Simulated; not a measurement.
**The complex V_Cl-H in ThCl4 (I4_1/amd) at charge 0**

Wanted: the geometry of V_Cl-H at charge 0 in ThCl4 (I4_1/amd), and the states that it brings. We take a cell of 40 host atoms with 1 Cl taken out and 1 H put in.

Program: an electronic-structure code. Level of theory: plane-wave PAW DFT, PBEsol; relaxation and single points of a defect supercell. Results are calculated unless marked as measured.

### 1. The structure

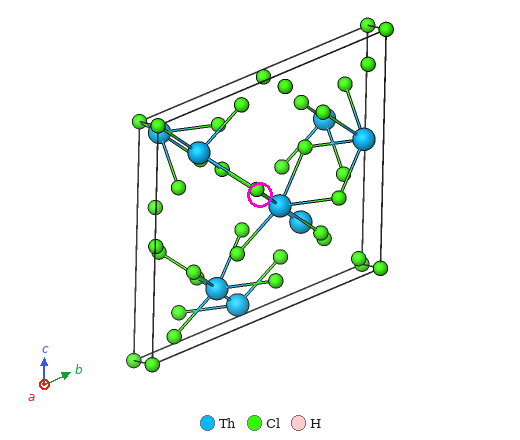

Start, viewed slightly off an axis; thorium blue, chlorine green, hydrogen pink. A ring marks the centre wherever it is empty. Bonds to atoms that aren't drawn are left out. H lies hidden behind other atoms in this view. Some periodic images of atoms are drawn too.

The cell holds 40 atoms: 8 Th, 31 Cl and 1 H. Its edges and angles: a = 11.295 Å, b = 11.295 Å, c = 11.947 Å, α = 58.1°, β = 58.1°, γ = 63.9°. It derives from ThCl4 (space group I4_1/amd). Nearest the centre at fractional (0.621, 0.306, 0.694): H40 at 1.03 Å, Th7 at 2.71 Å, Th4 at 2.89 Å, Cl35 at 3.13 Å, Cl23 at 3.16 Å, Cl18 at 3.46 Å, Cl29 at 3.46 Å, Cl12 at 3.61 Å.

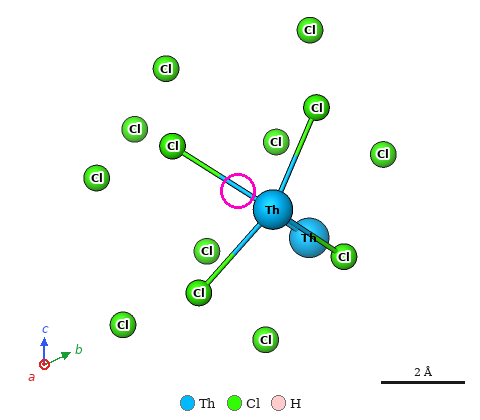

The atoms within 5 Å of the centre. A ring marks the centre wherever it is empty. Bonds to atoms that aren't drawn are left out. H lies hidden behind other atoms in this view.

The host's dielectric constants go in as inputs: (4.06, 4.06, 3.65) for the electrons alone, (11.69, 11.69, 6.61) with the ions, from a response run on this crystal (DFPT, PBEsol) at that run's own cell.

The cell's shortest repeat is 11.3 Å.

The total moment is held at 2 μB.

### 2. Geometry, PBEsol

Each atom starts 0.03 Å or so off its site in a random direction: a symmetric start keeps its symmetry, and would miss off-centre moves and Jahn–Teller distortions. Forces are taken at one point at (¼, ¼, ¼). The moment is locked at 2 μB to get this spin state; other moments, where tried, are runs of their own.

q0_M2.relax/input.yaml reads:

```yaml
crystal:
  lattice:
    - [0.0, 8.44763865, 7.49706721]
    - [8.44763865, 0.0, 7.49706721]
    - [8.44763865, 8.44763865, 0.0]
  atoms:
    - { symbol: Th, position: [0.125, 0.625, 0.875] }
    - { symbol: Th, position: [0.375, 0.875, 0.125] }
    - { symbol: Th, position: [0.625, 0.125, 0.375] }
    - { symbol: Th, position: [0.875, 0.375, 0.625] }
    - { symbol: Th, position: [0.0, 0.0, 0.0] }
    - { symbol: Th, position: [0.25, 0.25, 0.25] }
    - { symbol: Th, position: [0.5, 0.5, 0.5] }
    - { symbol: Th, position: [0.75, 0.75, 0.75] }
    - { symbol: Cl, position: [0.12067919, 0.80618994, 0.19381006] }
    - { symbol: Cl, position: [0.37067919, 0.05618994, 0.44381006] }
    - { symbol: Cl, position: [0.62067919, 0.30618994, 0.69381006] }
    - { symbol: Cl, position: [0.87067919, 0.55618994, 0.94381006] }
    - { symbol: Cl, position: [0.24567919, 0.43118994, 0.75432081] }
    - { symbol: Cl, position: [0.49567919, 0.68118994, 0.00432081] }
    - { symbol: Cl, position: [0.74567919, 0.93118994, 0.25432081] }
    - { symbol: Cl, position: [0.99567919, 0.18118994, 0.50432081] }
    - { symbol: Cl, position: [0.12932081, 0.44381006, 0.37067919] }
    - { symbol: Cl, position: [0.37932081, 0.69381006, 0.62067919] }
    - { symbol: Cl, position: [0.62932081, 0.94381006, 0.87067919] }
    - { symbol: Cl, position: [0.87932081, 0.19381006, 0.12067919] }
    - { symbol: Cl, position: [0.00432081, 0.81881006, 0.68118994] }
    - { symbol: Cl, position: [0.25432081, 0.06881006, 0.93118994] }
    - { symbol: Cl, position: [0.50432081, 0.31881006, 0.18118994] }
    - { symbol: Cl, position: [0.75432081, 0.56881006, 0.43118994] }
    - { symbol: Cl, position: [0.06881006, 0.25432081, 0.74567919] }
    - { symbol: Cl, position: [0.31881006, 0.50432081, 0.99567919] }
    - { symbol: Cl, position: [0.56881006, 0.75432081, 0.24567919] }
    - { symbol: Cl, position: [0.81881006, 0.00432081, 0.49567919] }
    - { symbol: Cl, position: [0.19381006, 0.87932081, 0.80618994] }
    - { symbol: Cl, position: [0.44381006, 0.12932081, 0.05618994] }
    - { symbol: Cl, position: [0.69381006, 0.37932081, 0.30618994] }
    - { symbol: Cl, position: [0.94381006, 0.62932081, 0.55618994] }
    - { symbol: Cl, position: [0.05618994, 0.37067919, 0.12932081] }
    - { symbol: Cl, position: [0.30618994, 0.62067919, 0.37932081] }
    - { symbol: Cl, position: [0.55618994, 0.87067919, 0.62932081] }
    - { symbol: Cl, position: [0.80618994, 0.12067919, 0.87932081] }
    - { symbol: Cl, position: [0.18118994, 0.99567919, 0.31881006] }
    - { symbol: Cl, position: [0.43118994, 0.24567919, 0.56881006] }
    - { symbol: Cl, position: [0.68118994, 0.49567919, 0.81881006] }
    - { symbol: Cl, position: [0.93118994, 0.74567919, 0.06881006] }
  supercell: [1, 1, 1]
  defects:
    - { vacancy: 10 }
    - { interstitial: { symbol: H, position: [0.574666, 0.379656, 0.620344] } }
basis:
  ecutwfc: 420
  xc_grid: 2
hamiltonian:
  xc: pbesol
kpoints:
  mp_grid: { grid: [1, 1, 1], shift: [0.25, 0.25, 0.25] }
magnetization:
  spin_polarized: true
  initial_magnetization: 2
  spin_locking: { lock_magnetization: hard }
scf:
  occupations: { method: fixed }
  max_iter: 100
output:
  forces: true
  charged_corrections:
    epsilon: [4.06, 4.06, 3.65]
    static_epsilon: [11.69, 11.69, 6.61]
    defect_position: [0.620679, 0.30619, 0.69381]
relax:
  f_tol: 0.02
  max_steps: 80
  random_displacement: { amplitude: 0.03, seed: 153 }
checkpoint:
  write: "../q0_M2.relax.run"
  compress: false
  write_wavefunctions: true
  write_every: 100000
```

Launch:

```console
> dft run input.yaml --threads 4 --pin off --max-ram 7536MiB --backend cpu --events-out ev --progress --plain --runs-dir out
```

Numbers of over 12 decimals in the logs are rounded to 6 here.

Output:

```text
[... repeated set-up lines and file paths are left out, and long positions are rounded to six places ...]
Engine: dft, aarch64-unknown-linux-gnu
Pseudopotentials: kind: paw
Pseudopotential: Th, paw, valence charge 12, recommended cutoff 420 eV (normal), Th.paw
Pseudopotential: Cl, paw, valence charge 7, recommended cutoff 420 eV (normal), Cl.paw
Pseudopotential: H, paw, valence charge 1, recommended cutoff 420 eV (normal), H.paw
Functional definition: PBEsol
  exchange = pbesol_x
  correlation = pbesol_c
Crystal: 40 atoms, lattice volume = 1070.020 Å³
Basis set: ecut = 420 eV, 20853 PW (Γ), exchange–correlation on 160×160×160 points (8 copies of the dense FFT grid, shifted against one another)
Bands: 198, of which v1, the nominal top of the filled ones, is band 157 counted from 1 (156 counted from 0)
Symmetry: 1 space group operations
k-points: 1
Non-local potential: Th, projectors of the file, l = 0: 3, l = 1: 2, l = 2: 2, l = 3: 3
Non-local potential: Cl, projectors of the file, l = 0: 2, l = 1: 2, l = 2: 2
Non-local potential: H, projectors of the file, l = 0: 2, l = 1: 1
PAW form: soft (Blöchl's): semilocal exchange-correlation on the pseudo side does not see the compensation charge
PAW frozen core: Th, regenerated for the run's functional, and the local potential with it (the file was generated under x = pbe(κ = 0.804, μ = 0.219515), c = pbe(β = 0.066725))
PAW frozen core: Cl, regenerated for the run's functional, and the local potential with it (the file was generated under x = pbe(κ = 0.804, μ = 0.219515), c = pbe(β = 0.066725))
PAW one-centre angular grid: Th, 590 points (default); XC on 64 Gauss nodes
PAW one-centre angular grid: Cl, 110 points (default); XC on 64 Gauss nodes
PAW one-centre angular grid: H, 110 points (default); XC on 64 Gauss nodes
Initial density: superposition of atomic densities (chi_scale 0.1, normalization cell, long waves kept (reshape's long-wave potential 0.11 eV rms))
Starting moments: Σ|m| = 2 μB on 40 of 40 sites
Initial wavefunctions: pseudopotential atomic-orbital guess
Functional: x = pbesol(κ = 0.804, μ = 0.123457), c = pbesol(β = 0.046)
SCF iter   1: F=—  HF=-137460.996100 eV  |F-HF|=—  |Δ(HF+E_count)|=         —  Δρ=4.64e-2 (↑4.64e-2 ↓4.16e-2)  dr2=2.73e2  dr2_m=3.48e-1  M=2.000 μB ∫|m|=2.064 μB  β_m=0.30  ethr=3.10e-3  ⟨swp⟩=4.0  Hψ=1254  notcnv=0  defer=72
preconditioner: auto → Resta (q_TF=auto, 2.224 Å⁻¹)  ε∞=6.8  [insulator: Δε(μ)=0.047 eV  Ē_g=8.083 eV  n_scr=188 (ndim 8)  ℏωp=19.5 eV  f_vac=0.018  ε∞_Penn≈6.8]
spin=Collinear: Resta preconditioning applied to the charge; magnetization (m = ρ↑ − ρ↓) channel mixes plain (no charge-response kernel on spin).
SCF iter   2: F=—  HF=-137432.589966 eV  |F-HF|=—  |Δ(HF+E_count)|=    2.84e1  Δρ=1.51e-2 (↑1.51e-2 ↓1.29e-2)  dr2=1.90e1  dr2_m=1.42e-1  M=2.000 μB ∫|m|=2.029 μB  β_m=0.32  ethr=3.10e-3  ⟨swp⟩=5.0  Hψ=1059  notcnv=0  defer=48
SCF iter   3: F=—  HF=-137429.743168 eV  |F-HF|=—  |Δ(HF+E_count)|=    2.85e0  Δρ=1.20e-2 (↑1.20e-2 ↓8.06e-3)  dr2=8.45e0  dr2_m=2.04e-1  M=2.000 μB ∫|m|=2.038 μB  β_m=0.47  ethr=3.10e-3  ⟨swp⟩=4.5  Hψ=680  notcnv=0  defer=64
SCF iter   4: F=—  HF=-137428.850312 eV  |F-HF|=—  |Δ(HF+E_count)|=   8.93e-1  Δρ=1.03e-2 (↑1.03e-2 ↓6.42e-3)  dr2=5.19e0  dr2_m=2.90e-1  M=2.000 μB ∫|m|=2.066 μB  β_m=0.44  ethr=2.69e-3  ⟨swp⟩=4.5  Hψ=763  notcnv=0  defer=63
SCF iter   5: F=—  HF=-137428.431741 eV  |F-HF|=—  |Δ(HF+E_count)|=   4.19e-1  Δρ=8.84e-3 (↑8.84e-3 ↓4.12e-3)  dr2=2.22e0  dr2_m=2.23e-1  M=2.000 μB ∫|m|=2.044 μB  β_m=0.57  ethr=1.65e-3  ⟨swp⟩=7.0  Hψ=714  notcnv=0  defer=68
SCF iter   6: F=—  HF=-137428.329702 eV  |F-HF|=—  |Δ(HF+E_count)|=   1.02e-1  Δρ=8.17e-3 (↑8.17e-3 ↓3.74e-3)  dr2=2.96e0  dr2_m=1.81e-1  M=2.000 μB ∫|m|=2.062 μB  β_m=0.56  ethr=7.09e-4  ⟨swp⟩=5.0  Hψ=495  notcnv=0  defer=77
SCF iter   7: F=—  HF=-137428.323320 eV  |F-HF|=—  |Δ(HF+E_count)|=   6.38e-3  Δρ=6.52e-3 (↑6.52e-3 ↓1.39e-3)  dr2=1.24e0  dr2_m=1.03e-1  M=2.000 μB ∫|m|=2.048 μB  β_m=0.57  ethr=7.09e-4  ⟨swp⟩=7.5  Hψ=715  notcnv=0  defer=69
SCF iter   8: F=—  HF=-137428.318897 eV  |F-HF|=—  |Δ(HF+E_count)|=   4.42e-3  Δρ=3.88e-3 (↑3.88e-3 ↓5.35e-4)  dr2=4.30e-1  dr2_m=3.44e-2  M=2.000 μB ∫|m|=2.039 μB  β_m=0.52  ethr=3.96e-4  ⟨swp⟩=6.0  Hψ=696  notcnv=0  defer=67
SCF iter   9: F=—  HF=-137428.313125 eV  |F-HF|=—  |Δ(HF+E_count)|=   5.77e-3  Δρ=2.81e-3 (↑2.81e-3 ↓5.27e-4)  dr2=2.51e-1  dr2_m=1.92e-2  M=2.000 μB ∫|m|=2.045 μB  β_m=0.63  ethr=1.37e-4  ⟨swp⟩=6.0  Hψ=456  notcnv=0  defer=77
SCF iter  10: F=—  HF=-137428.314119 eV  |F-HF|=—  |Δ(HF+E_count)|=   9.94e-4  Δρ=1.62e-3 (↑1.62e-3 ↓2.50e-4)  dr2=9.73e-2  dr2_m=6.18e-3  M=2.000 μB ∫|m|=2.050 μB  β_m=0.61  ethr=7.99e-5  ⟨swp⟩=5.5  Hψ=663  notcnv=0  defer=78
SCF iter  11: F=—  HF=-137428.309654 eV  |F-HF|=—  |Δ(HF+E_count)|=   4.47e-3  Δρ=7.04e-4 (↑7.04e-4 ↓1.63e-4)  dr2=1.15e-2  dr2_m=1.21e-3  M=2.000 μB ∫|m|=2.051 μB  β_m=0.63  ethr=3.10e-5  ⟨swp⟩=6.0  Hψ=421  notcnv=0  defer=78
SCF iter  12: F=—  HF=-137428.310339 eV  |F-HF|=—  |Δ(HF+E_count)|=   6.85e-4  Δρ=4.22e-4 (↑4.22e-4 ↓8.80e-5)  dr2=4.64e-3  dr2_m=4.32e-4  M=2.000 μB ∫|m|=2.049 μB  β_m=0.81  ethr=3.65e-6  ⟨swp⟩=6.5  Hψ=596  notcnv=0  defer=78
SCF iter  13: F=—  HF=-137428.312288 eV  |F-HF|=—  |Δ(HF+E_count)|=   1.95e-3  Δρ=2.21e-4 (↑2.21e-4 ↓5.58e-5)  dr2=1.37e-3  dr2_m=1.20e-4  M=2.000 μB ∫|m|=2.050 μB  β_m=0.77  ethr=1.48e-6  ⟨swp⟩=5.0  Hψ=728  notcnv=0  defer=78
SCF iter  14: F=—  HF=-137428.312314 eV  |F-HF|=—  |Δ(HF+E_count)|=   2.66e-5  Δρ=5.41e-5 (↑5.41e-5 ↓2.53e-5)  dr2=7.94e-5  dr2_m=8.36e-6  M=2.000 μB ∫|m|=2.049 μB  β_m=0.88  ethr=4.37e-7  ⟨swp⟩=4.0  Hψ=686  notcnv=0  defer=78
SCF iter  15: F=—  HF=-137428.312344 eV  |F-HF|=—  |Δ(HF+E_count)|=   2.95e-5  Δρ=2.91e-5 (↑2.91e-5 ↓1.18e-5)  dr2=3.82e-5  dr2_m=1.68e-6  M=2.000 μB ∫|m|=2.049 μB  β_m=0.81  ethr=2.53e-8  ⟨swp⟩=3.5  Hψ=657  notcnv=0  defer=78
SCF iter  16: F=—  HF=-137428.312347 eV  |F-HF|=—  |Δ(HF+E_count)|=   2.91e-6  Δρ=2.15e-5 (↑2.15e-5 ↓5.26e-6)  dr2=1.58e-5  dr2_m=9.74e-7  M=2.000 μB ∫|m|=2.049 μB  β_m=0.72  ethr=1.22e-8  ⟨swp⟩=3.0  Hψ=660  notcnv=0  defer=78
SCF iter  17: F=—  HF=-137428.312348 eV  |F-HF|=—  |Δ(HF+E_count)|=   1.63e-6  Δρ=9.28e-6 (↑9.28e-6 ↓2.97e-6)  dr2=3.10e-6  dr2_m=1.85e-7  M=2.000 μB ∫|m|=2.049 μB  β_m=0.72  ethr=3.18e-9  ⟨swp⟩=5.0  Hψ=1036  notcnv=0
SCF iter  18: F=—  HF=-137428.312349 eV  |F-HF|=—  |Δ(HF+E_count)|=   1.05e-6  Δρ=7.90e-6 (↑7.90e-6 ↓2.08e-6)  dr2=1.99e-6  dr2_m=1.43e-7  M=2.000 μB ∫|m|=2.049 μB  β_m=0.66  ethr=9.88e-10  ⟨swp⟩=4.5  Hψ=943  notcnv=0
[...]
relax step  23: F+E_penalty+E_count = -137430.38181899 eV  Δ(F+E_penalty+E_count) = -1.103e-3 eV  max|allowed force component| = 1.213e-2 eV/Å  Δτ_max = 0.0323 Å  (10 SCF iters, dr2 threshold 1.52e-6 eV, accepted)
iter 1 solved again at ethr=1.02e-11 eV; its pass at ethr=3.10e-3 eV (dr2=3.20e-8 eV) is discarded
SCF iter   1: F=—  HF=-137430.381819 eV  |F-HF|=—  |Δ(HF+E_count)|=         —  Δρ=7.73e-7 (↑7.73e-7 ↓5.78e-7)  dr2=3.20e-8  dr2_m=1.00e-9  M=2.000 μB ∫|m|=2.098 μB  β_m=0.30  ethr=1.02e-11  ⟨swp⟩=1.0  Hψ=960  notcnv=0  defer=58
SCF iter   2: F=-137430.381819 eV  HF=-137430.381819 eV  |F-HF|=2.50e-8  |Δ(HF+E_count)|=   1.24e-8  Δρ=6.50e-7 (↑6.50e-7 ↓4.58e-7)  dr2=2.21e-8  dr2_m=7.10e-10  M=2.000 μB ∫|m|=2.098 μB  ethr=1.02e-11  ⟨swp⟩=3.5  Hψ=717  notcnv=0
SCF 24 converged in 2 iterations: F = -137430.381819 eV  dr2 = 2.21e-8
relax step  24: F+E_penalty+E_count = -137430.38181899 eV  Δ(F+E_penalty+E_count) = -3.929e-9 eV  max|allowed force component| = 1.213e-2 eV/Å  Δτ_max = 0.0000 Å  (2 SCF iters, accepted)
NSCF: frozen V_eff on 1 k-points
the band table was solved once a step of the walk had ended and its energy, with any forces and stress, was formed, with the checks that follow a solve (1990 applications of the Hamiltonian). They found nothing against the state; [...]
SCF converged after 2 iterations
Magnetization: 2.0000 μB (158.0000 up, 156.0000 down)
Absolute magnetization: 2.0947 μB (∫|ρ↑−ρ↓|, with the PAW one-centre terms)
Spin contamination: 0.0035 ħ² per cell (⟨S²⟩ above its minimum at these occupations)
Per-site moments (μB) at R_I (Å): [(0.064769, 1.118963), (0.065323, 1.103345), (0.060891, 1.117617), [... 37 left out ...]
Free energy (F): -137430.381819 eV
Harris-Foulkes:  -137430.381819 eV  (|F-HF|=2.50e-8)
Internal energy: -137430.381819 eV  (E = F + TS)
E sigma→0 (E₀):  -137430.381819 eV
Fermi energy:    7.002570 (↑ 7.863372, ↓ 3.871581) eV
--- Per-component energies (eV) ---
  E_band       = -1263.133354
  E_kinetic    = 6814.043030
  E_local      = -12837.023547  (includes V_loc(G=0)·N_el)
  E_nonlocal   = 2187.466933
  E_hartree    = 4034.933635
  E_xc         = -6382.378316
  E_vxc        = -5195.970642  (∫ρ·V_xc dr)
  E_paw        = -114890.014776  (= ΣΔE_a)
  E_vpaw       = -301.517219  (= ΣTr[D̂ρ^β])
  E_aug_tail   = 0.001988  (compensation charges beyond the density's cutoff)
  E_ewald      = -16360.940791
  E_core_change = 3.530024  (= ΣΔE_core)
  E_smearing   = -0.000000  (= −TS)
  E_closure    = -0.000000  (closes the sum)
  Σ components = -137430.381819   (vs F -137430.381819, Δ=0.00e0)
--- Forces (eV/Å), atoms counted from 1 ---
  atom   1  Th     0.00466705     0.00294237     0.00125801
  atom   2  Th     0.00372337     0.01182610    -0.00350991
  atom   3  Th     0.00916311     0.00128176    -0.00272693
  atom   4  Th    -0.00448828    -0.00635221    -0.00460283
  atom   5  Th    -0.00792415    -0.00909931     0.00141189
  atom   6  Th     0.00485580     0.00304711    -0.00618065
  atom   7  Th     0.00028533     0.00119405     0.00496273
  atom   8  Th     0.00589070    -0.00835132    -0.00097727
  atom   9  Cl    -0.00040893     0.00159294    -0.00112397
  atom  10  Cl    -0.00151531     0.00157688     0.00065090
  atom  11  Cl    -0.00140385     0.00475091     0.00232943
  atom  12  Cl     0.00389446     0.00003192     0.00073691
  atom  13  Cl    -0.00104648     0.00022709     0.00302596
  atom  14  Cl    -0.00121621     0.00060033    -0.00080559
  atom  15  Cl    -0.00405492     0.00099196     0.00585643
  atom  16  Cl    -0.00131686    -0.00309752    -0.00325575
  atom  17  Cl     0.00432617     0.00030300    -0.00181217
  atom  18  Cl    -0.00152530     0.00153769    -0.00173065
  atom  19  Cl     0.00148850     0.00024013    -0.00008281
  atom  20  Cl    -0.00385416    -0.00419152    -0.00003452
  atom  21  Cl     0.00418638    -0.01097690     0.00162893
  atom  22  Cl     0.00209382    -0.00078999    -0.00128246
  atom  23  Cl    -0.00034231     0.00424222     0.00334822
  atom  24  Cl    -0.00006140     0.01212859    -0.00366220
  atom  25  Cl    -0.00137563    -0.00045451     0.00282530
  atom  26  Cl    -0.00189777    -0.00081055    -0.00029135
  atom  27  Cl    -0.00069455     0.00212543    -0.00365377
  atom  28  Cl     0.00170073    -0.00016507    -0.00338538
  atom  29  Cl    -0.00303560    -0.00208470    -0.00160617
  atom  30  Cl    -0.00431074     0.00214131    -0.00168904
  atom  31  Cl    -0.00182409     0.00079226    -0.00039990
  atom  32  Cl    -0.00167038    -0.00070055     0.00028022
  atom  33  Cl     0.00547485    -0.00925244     0.00687345
  atom  34  Cl    -0.00066997     0.00143066    -0.00026442
  atom  35  Cl    -0.00070867     0.00451526     0.00019690
  atom  36  Cl    -0.00233879    -0.00416029     0.00027755
  atom  37  Cl    -0.00692604    -0.00284164     0.00658506
  atom  38  Cl     0.00292700     0.00237227     0.00121084
  atom  39  Cl     0.00175275    -0.00082145     0.00478670
  atom  40  H     -0.00183862     0.00224110    -0.00506827
  max |Σ_I F_I| component: 9.94e-5 eV/Å
--- Band table (eV) ---
  k-point 0 ↑: bands = ["-33.7788", "-33.7770", "-33.7746", "-33.7584", [... 190 left out ...] "8.3775", "8.3974", "8.4072", "8.4246"]
  k-point 0 ↓: bands = ["-33.7366", "-33.7352", "-33.7204", "-33.7159", [... 190 left out ...] "8.4270", "8.4438", "8.4652", "8.4763"]
--- Relaxed structure (24 steps of the walk, 24 accepted, 0 SCFs on fresh bases) ---
  F+E_penalty+E_count = -137430.38181899 eV   max|allowed force component| = 1.213e-2 eV/Å
  atoms:
    - { symbol: Th, position: [0.125412, 0.630883, 0.871673] }
    - { symbol: Th, position: [0.377355, 0.880684, 0.122705] }
    - { symbol: Th, position: [0.626229, 0.122792, 0.371454] }
    - { symbol: Th, position: [0.914581, 0.383424, 0.618927] }
    - { symbol: Th, position: [-0.000532, 0.003672, -0.002169] }
    - { symbol: Th, position: [0.254658, 0.256619, 0.242984] }
    - { symbol: Th, position: [0.474963, 0.503674, 0.499137] }
    - { symbol: Th, position: [0.750722, 0.756047, 0.749292] }
    - { symbol: Cl, position: [0.123987, 0.807897, 0.184409] }
    - { symbol: Cl, position: [0.371603, 0.059614, 0.440575] }
    - { symbol: Cl, position: [0.885468, 0.549983, 0.930933] }
    - { symbol: Cl, position: [0.269978, 0.408855, 0.778390] }
    - { symbol: Cl, position: [0.502968, 0.680849, 0.006715] }
    - { symbol: Cl, position: [0.743009, 0.934197, 0.245844] }
    - { symbol: Cl, position: [1.005174, 0.193093, 0.500275] }
    - { symbol: Cl, position: [0.154825, 0.447866, 0.365150] }
    - { symbol: Cl, position: [0.362768, 0.707324, 0.608255] }
    - { symbol: Cl, position: [0.630709, 0.951311, 0.869227] }
    - { symbol: Cl, position: [0.889522, 0.182741, 0.134367] }
    - { symbol: Cl, position: [-0.000575, 0.829182, 0.680945] }
    - { symbol: Cl, position: [0.266375, 0.060826, 0.923638] }
    - { symbol: Cl, position: [0.516584, 0.314864, 0.168580] }
    - { symbol: Cl, position: [0.715165, 0.497395, 0.506411] }
    - { symbol: Cl, position: [0.069518, 0.273397, 0.770300] }
    - { symbol: Cl, position: [0.322216, 0.512737, 0.989192] }
    - { symbol: Cl, position: [0.570507, 0.745262, 0.250379] }
    - { symbol: Cl, position: [0.803783, 0.023174, 0.505979] }
    - { symbol: Cl, position: [0.193459, 0.887106, 0.801305] }
    - { symbol: Cl, position: [0.448120, 0.135148, 0.048712] }
    - { symbol: Cl, position: [0.676250, 0.385606, 0.303261] }
    - { symbol: Cl, position: [0.940318, 0.656116, 0.536313] }
    - { symbol: Cl, position: [0.048018, 0.386399, 0.136650] }
    - { symbol: Cl, position: [0.282408, 0.639001, 0.384361] }
    - { symbol: Cl, position: [0.563235, 0.865342, 0.622174] }
    - { symbol: Cl, position: [0.815637, 0.140405, 0.854566] }
    - { symbol: Cl, position: [0.178346, 1.007400, 0.311247] }
    - { symbol: Cl, position: [0.416088, 0.242552, 0.571121] }
    - { symbol: Cl, position: [0.696164, 0.497047, 0.813178] }
    - { symbol: Cl, position: [0.928052, 0.752660, 0.063882] }
    - { symbol: H, position: [0.546775, 0.256911, 0.635883] }
```

Elapsed: 11 min, on 4 threads of Arm Neoverse V1, shared host; peak memory 2.4 GiB.

(Continued in part 2 of 2.)

[Logs are printed without paths, hosts, clocks, repeated set-up lines and the standing remarks that a program may print on its own settings, such as how far it seeks lower states.]

[Hosts, paths, dates, database ids (printed as entryN), source tags and the programs' standing remarks are cut or masked in the printed files.]

[A defect's name tells the site on which it was built; relaxed atoms can leave that site.]

[For some hosts the program warned that the k-mesh of the response run may be too coarse for force constants and the static dielectric constant; such warnings are not shown here.]
